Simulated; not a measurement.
# CH₅BOSi: one molecule under many settings

Aim: run CH₅BOSi under a spread of inputs, and see what each costs and gives.

The runs use an electronic-structure code, Gaussian basis; the settings change from run to run.

## (1) The relaxed structure

An earlier PBE0-D4 in a triple-zeta def2 set relaxation fixed the geometry.

SMILES `O=CB[SiH3]`, 9 atoms, charge 0, spin multiplicity 1.

Atoms are counted from 1 here; the program's logs count them from 0.

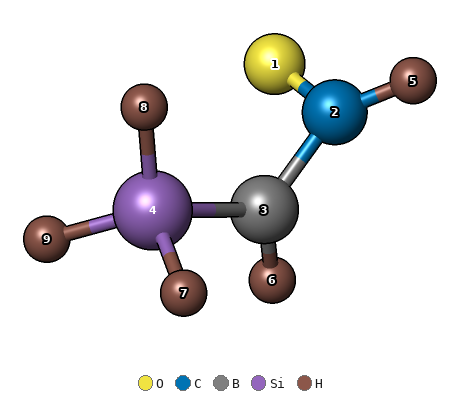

The geometry (oxygen yellow, carbon blue, boron grey, silicon purple, hydrogen brown); atoms are numbered from 1 in the order of the file.

## (2) wB97X-V/aug-cc-pVTZ

in.yaml reads:

```yaml
crystal:
  periodic: [false, false, false]
  atoms:
    - {symbol: O, position_ang: [1.059957, 1.660630, -0.887410]}
    - {symbol: C, position_ang: [0.382859, 0.824095, -1.467684]}
    - {symbol: B, position_ang: [-0.549870, 0.473832, -0.302071]}
    - {symbol: Si, position_ang: [-0.033940, -0.896989, 1.073890]}
    - {symbol: H, position_ang: [0.558734, 0.558867, -2.523881]}
    - {symbol: H, position_ang: [-1.528903, 1.149270, -0.182923]}
    - {symbol: H, position_ang: [-1.009056, -2.021219, 0.959655]}
    - {symbol: H, position_ang: [1.333026, -1.442572, 0.858313]}
    - {symbol: H, position_ang: [-0.124408, -0.352215, 2.455012]}
basis:
  gaussian: {orbitals: aug-cc-pVTZ}
hamiltonian: {xc: {name: wB97X-V}}
```

The run is started by

```
$ dft run in.yaml --threads 2 --pin off --events-out ev --progress --plain --max-ram 4352MiB
```

The log of the run:

```text
Functional definition: wB97X-V
  name "wB97X-V"
  cite "Mardirossian & Head-Gordon, Phys. Chem. Chem. Phys. 16, 9904 (2014) doi:10.1039/C3CP54374A"
  cite "Becke, J. Chem. Phys. 107, 8554 (1997) doi:10.1063/1.475007"
  cite "Vydrov & Van Voorhis, J. Chem. Phys. 133, 244103 (2010) doi:10.1063/1.3521275"
  parameter omega = 0.3/bohr
  parameter cx = 0.167
  parameter cx1 = 0.603
  parameter cx2 = 1.194
  parameter css0 = 0.556
  parameter css1 = -0.257
  parameter cos0 = 1.219
  parameter cos1 = -1.850
  parameter b = 6.0
  parameter c = 0.01
  exchange = spin_sum(e_x_unif_sr(omega)*poly(b97_u_x, 1 - cx, cx1, cx2)) + cx*exact_x_sr(omega) + exact_x_lr(omega)
  correlation = spin_sum(e_c_pw_same_spin*poly(b97_u_same, css0, css1))
      + integral(e_c_pw_opposite_spin*poly(b97_u_opposite, cos0, cos1)) + vv10(b, c)
1317 factors; their error is unknown
509 factors; integrals over basis functions are off by at most 2.2e-5 eV
mean field evaluation 1: about -11713.7711 eV, gradient 3.9e1 eV
mean field evaluation 2: about -11711.8176 eV, gradient 5.5e1 eV
mean field evaluation 4: about -11716.8929 eV, gradient 2.0e0 eV
mean field evaluation 8: about -11716.9120 eV, gradient 4.1e-2 eV
mean field evaluation 16: about -11716.9236 eV, gradient 1.7e-4 eV
mean field -11716.92360992 eV, -430.5890006485 hartree, gradient 8.0e-5 eV, S^2 0.000000; 0 other end points of the search recorded, 0 dependent functions left out
reference -11716.92360678 eV, -430.5890005331 hartree; 19, 19 occupied and 284, 284 virtual orbitals, 1317 factors
Total energy: -11716.92360678 eV, -430.5890005331 hartree
```

It took 18 s on 2 threads of Arm Neoverse V1, shared host; peak memory 0.93 GiB.

## (3) revPBE/6-31++G**

This run has coordinates scaled by 1.05, the search for lower states set to off.

in.yaml reads:

```yaml
crystal:
  periodic: [false, false, false]
  atoms:
    - {symbol: O, position_ang: [1.112955, 1.743662, -0.931780]}
    - {symbol: C, position_ang: [0.402002, 0.865300, -1.541068]}
    - {symbol: B, position_ang: [-0.577363, 0.497524, -0.317175]}
    - {symbol: Si, position_ang: [-0.035637, -0.941838, 1.127584]}
    - {symbol: H, position_ang: [0.586671, 0.586810, -2.650075]}
    - {symbol: H, position_ang: [-1.605349, 1.206733, -0.192069]}
    - {symbol: H, position_ang: [-1.059509, -2.122280, 1.007638]}
    - {symbol: H, position_ang: [1.399677, -1.514700, 0.901228]}
    - {symbol: H, position_ang: [-0.130628, -0.369825, 2.577763]}
basis:
  gaussian: {orbitals: "6-31++G**"}
hamiltonian: {xc: {name: revPBE}}
scf: {lower_state_search: off}
```

The command is unchanged.

The log of the run:

```text
Functional definition: revPBE
  name "revPBE"
  cite "Zhang & Yang, Phys. Rev. Lett. 80, 890 (1998) doi:10.1103/PhysRevLett.80.890"
  cite "Perdew, Burke & Ernzerhof, Phys. Rev. Lett. 77, 3865 (1996) doi:10.1103/PhysRevLett.77.3865"
  parameter kappa = 1.245
  parameter beta = 0.06672455060314922
  exchange = pbe_x(kappa = kappa, mu = beta*pi^2/3)
  correlation = pbe_c(beta = beta)
these checks for a lower state are left out or cut short: stability, starts, cluster_reference, orbital_swaps, neighbouring_geometries, increment
1064 factors; their error is unknown
mean field evaluation 1: about -11710.1350 eV, gradient 4.2e1 eV
mean field evaluation 2: about -11681.5638 eV, gradient 1.2e2 eV
mean field evaluation 4: about -11714.5263 eV, gradient 6.8e0 eV
mean field evaluation 8: about -11714.6705 eV, gradient 1.8e-1 eV
mean field evaluation 16: about -11714.6081 eV, gradient 6.6e-4 eV
mean field -11714.60805593 eV, -430.5039056087 hartree, gradient 7.3e-6 eV, S^2 0.000000; 0 other end points of the search recorded, 0 dependent functions left out
reference -11714.60818083 eV, -430.5039101990 hartree; 19, 19 occupied and 91, 91 virtual orbitals, 1064 factors
Total energy: -11714.60818083 eV, -430.5039101990 hartree
Checks for a lower state left out: stability, starts, cluster_reference, orbital_swaps, neighbouring_geometries, increment
```

Run time: 0.95 s. Hardware: 2 threads of Arm Neoverse V1, shared host.

## (4) r2SCANh/aug-cc-pVTZ

in.yaml reads:

```yaml
crystal:
  periodic: [false, false, false]
  atoms:
    - {symbol: O, position_ang: [1.059957, 1.660630, -0.887410]}
    - {symbol: C, position_ang: [0.382859, 0.824095, -1.467684]}
    - {symbol: B, position_ang: [-0.549870, 0.473832, -0.302071]}
    - {symbol: Si, position_ang: [-0.033940, -0.896989, 1.073890]}
    - {symbol: H, position_ang: [0.558734, 0.558867, -2.523881]}
    - {symbol: H, position_ang: [-1.528903, 1.149270, -0.182923]}
    - {symbol: H, position_ang: [-1.009056, -2.021219, 0.959655]}
    - {symbol: H, position_ang: [1.333026, -1.442572, 0.858313]}
    - {symbol: H, position_ang: [-0.124408, -0.352215, 2.455012]}
basis:
  gaussian: {orbitals: aug-cc-pVTZ}
hamiltonian: {xc: {name: r2SCANh}}
output: {forces: true}
```

The command is unchanged.

The log of the run:

```text
Functional definition: r2SCANh
  name "r2SCANh"
  cite "Bursch, Neugebauer, Ehlert & Grimme, J. Chem. Phys. 156, 134105 (2022) doi:10.1063/5.0086040"
  cite "Furness, Kaplan, Ning, Perdew & Sun, J. Phys. Chem. Lett. 11, 8208 (2020) doi:10.1021/acs.jpclett.0c02405"
  cite "Furness, Kaplan, Ning, Perdew & Sun, J. Phys. Chem. Lett. 11, 9248 (2020) doi:10.1021/acs.jpclett.0c03077"
  parent r2scan
  parameter a = 0.1
  parameter k0 = 0.174
  parameter k1 = 0.065
  parameter a1 = 4.9479
  exchange = (1 - a)*r2scan_x(k0 = k0, k1 = k1, a1 = a1) + a*exact_x
  correlation = r2scan_c
1305 factors; their error is unknown
mean field evaluation 1: about -11712.3729 eV, gradient 4.2e1 eV
mean field evaluation 2: about -11704.3923 eV, gradient 7.6e1 eV
mean field evaluation 4: about -11716.1739 eV, gradient 3.6e0 eV
mean field evaluation 8: about -11716.2095 eV, gradient 3.4e-1 eV
mean field evaluation 16: about -11716.2097 eV, gradient 6.0e-5 eV
mean field -11716.20970118 eV, -430.5627649860 hartree, gradient 6.0e-5 eV, S^2 0.000000; 0 other end points of the search recorded, 0 dependent functions left out
the calculation of the forces begins
reference -11716.20972086 eV, -430.5627657094 hartree; 19, 19 occupied and 284, 284 virtual orbitals, 1305 factors
Total energy: -11716.20972086 eV, -430.5627657094 hartree
Atom 0 at     1.059957     1.660630    -0.887410 Å, force     0.164214     0.184632     0.108298 eV/Å
Atom 1 at     0.382859     0.824095    -1.467684 Å, force    -0.190752    -0.200235    -0.116919 eV/Å
Atom 2 at    -0.549870     0.473832    -0.302071 Å, force    -0.049490     0.033001    -0.049945 eV/Å
Atom 3 at    -0.033940    -0.896989     1.073890 Å, force     0.012233    -0.004329     0.013644 eV/Å
Atom 4 at     0.558734     0.558867    -2.523881 Å, force     0.004229     0.018646     0.049303 eV/Å
Atom 5 at    -1.528903     1.149270    -0.182923 Å, force     0.065123    -0.035760    -0.004411 eV/Å
Atom 6 at    -1.009056    -2.021219     0.959655 Å, force     0.011707     0.014492     0.004566 eV/Å
Atom 7 at     1.333026    -1.442572     0.858313 Å, force    -0.016835     0.004290     0.005623 eV/Å
Atom 8 at    -0.124408    -0.352215     2.455012 Å, force    -0.000428    -0.014738    -0.010158 eV/Å
Dipole moment:    -0.177380    -0.205580    -0.307281 e Å
```

Wall time 15 s (2 threads of Arm Neoverse V1, shared host); peak memory 0.96 GiB.

Largest force 0.300 eV/Å, dipole 1.97 D.

## (5) SVWN5/aug-cc-pVTZ

This run has unrestricted orbitals, relativity set to none.

Edit in.yaml of step 4 so:

```diff
@@ -14,3 +14,3 @@
   gaussian: {orbitals: aug-cc-pVTZ}
-hamiltonian: {xc: {name: r2SCANh}}
-output: {forces: true}
+magnetization: {spin_polarized: true, initial_magnetization: 0}
+hamiltonian: {xc: {name: SVWN5}, pseudopotentials: {relativity: none}}
```

The command is unchanged.

The log of the run:

```text
Functional definition: SVWN5
  name "SVWN5"
  cite "Dirac, Proc. Camb. Phil. Soc. 26, 376 (1930) doi:10.1017/S0305004100016108"
  cite "Slater, Phys. Rev. 81, 385 (1951) doi:10.1103/PhysRev.81.385"
  cite "Vosko, Wilk & Nusair, Can. J. Phys. 58, 1200 (1980) doi:10.1139/p80-159"
  exchange = slater_x
  correlation = vwn5_c
1305 factors; their error is unknown
mean field evaluation 1: about -11648.9776 eV, gradient 3.5e1 eV
mean field evaluation 2: about -11633.1051 eV, gradient 7.0e1 eV
mean field evaluation 4: about -11654.9461 eV, gradient 4.2e0 eV
mean field evaluation 8: about -11655.0576 eV, gradient 8.2e-2 eV
mean field evaluation 16: about -11655.0310 eV, gradient 4.2e-5 eV
mean field -11655.03099523 eV, -428.3144890109 hartree, gradient 8.1e-6 eV, S^2 0.000000; 0 other end points of the search recorded, 0 dependent functions left out
reference -11655.03106318 eV, -428.3144915079 hartree; 19, 19 occupied and 284, 284 virtual orbitals, 1305 factors
Total energy: -11655.03106318 eV, -428.3144915079 hartree
```

Run time: 4.9 s. Hardware: 2 threads of Arm Neoverse V1, shared host; peak memory 0.49 GiB.

⟨S²⟩ 0.000.

## (6) LC-wPBE/ANO-RCC-VTZP

Set apart from the defaults: density fitting with cc-pVTZ-jkfit.

Edit in.yaml of step 5 so:

```diff
@@ -13,4 +13,4 @@
 basis:
-  gaussian: {orbitals: aug-cc-pVTZ}
-magnetization: {spin_polarized: true, initial_magnetization: 0}
-hamiltonian: {xc: {name: SVWN5}, pseudopotentials: {relativity: none}}
+  gaussian: {orbitals: ANO-RCC-VTZP, fitting: {mean_field: cc-pVTZ-jkfit}}
+hamiltonian: {xc: {name: LC-wPBE}}
+output: {forces: true}
```

Launched as before.

The log of the run:

```text
Functional definition: LC-wPBE
  name "LC-wPBE"
  cite "Vydrov & Scuseria, J. Chem. Phys. 125, 234109 (2006) doi:10.1063/1.2409292"
  cite "Heyd & Scuseria, J. Chem. Phys. 120, 7274 (2004) doi:10.1063/1.1668634"
  cite "Ernzerhof & Perdew, J. Chem. Phys. 109, 3313 (1998) doi:10.1063/1.476928"
  cite "Perdew, Burke & Ernzerhof, Phys. Rev. Lett. 77, 3865 (1996) doi:10.1103/PhysRevLett.77.3865"
  parent pbe
  parameter omega = 0.4/bohr
  exchange = pbe_x_sr(omega) + exact_x_lr(omega)
  correlation = pbe_c
508 factors; integrals over basis functions are off by at most 4.4e-1 eV
508 factors; integrals over basis functions are off by at most 7.0e-3 eV
mean field evaluation 1: about -11729.9237 eV, gradient 4.0e1 eV
mean field evaluation 2: about -11726.9370 eV, gradient 6.1e1 eV
mean field evaluation 4: about -11733.1372 eV, gradient 1.8e0 eV
mean field evaluation 8: about -11733.1488 eV, gradient 1.2e-1 eV
mean field evaluation 16: about -11733.1489 eV, gradient 9.3e-5 eV
mean field -11733.14891208 eV, -431.1852695049 hartree, gradient 4.4e-5 eV, S^2 0.000000; 0 other end points of the search recorded, 0 dependent functions left out
the calculation of the forces begins
reference -11733.14891209 eV, -431.1852695053 hartree; 19, 19 occupied and 175, 175 virtual orbitals, 508 factors
Total energy: -11733.14891209 eV, -431.1852695053 hartree
Relativity: scalar
Atom 0 at     1.059957     1.660630    -0.887410 Å, force    -0.169603    -0.198612    -0.112140 eV/Å
Atom 1 at     0.382859     0.824095    -1.467684 Å, force     0.163737     0.132208    -0.058091 eV/Å
Atom 2 at    -0.549870     0.473832    -0.302071 Å, force    -0.030752     0.036388     0.122035 eV/Å
Atom 3 at    -0.033940    -0.896989     1.073890 Å, force    -0.024179    -0.058995     0.040644 eV/Å
Atom 4 at     0.558734     0.558867    -2.523881 Å, force    -0.007858     0.051126     0.119853 eV/Å
Atom 5 at    -1.528903     1.149270    -0.182923 Å, force     0.068378    -0.044300    -0.031745 eV/Å
Atom 6 at    -1.009056    -2.021219     0.959655 Å, force     0.072733     0.071855     0.009673 eV/Å
Atom 7 at     1.333026    -1.442572     0.858313 Å, force    -0.080440     0.038573     0.009489 eV/Å
Atom 8 at    -0.124408    -0.352215     2.455012 Å, force     0.007983    -0.028243    -0.099719 eV/Å
Dipole moment:    -0.196250    -0.222335    -0.323411 e Å
```

Run time: 7 s. Hardware: 2 threads of Arm Neoverse V1, shared host; peak memory 0.44 GiB.

Largest force 0.284 eV/Å, dipole 2.11 D.

[end of part 1 of 2]
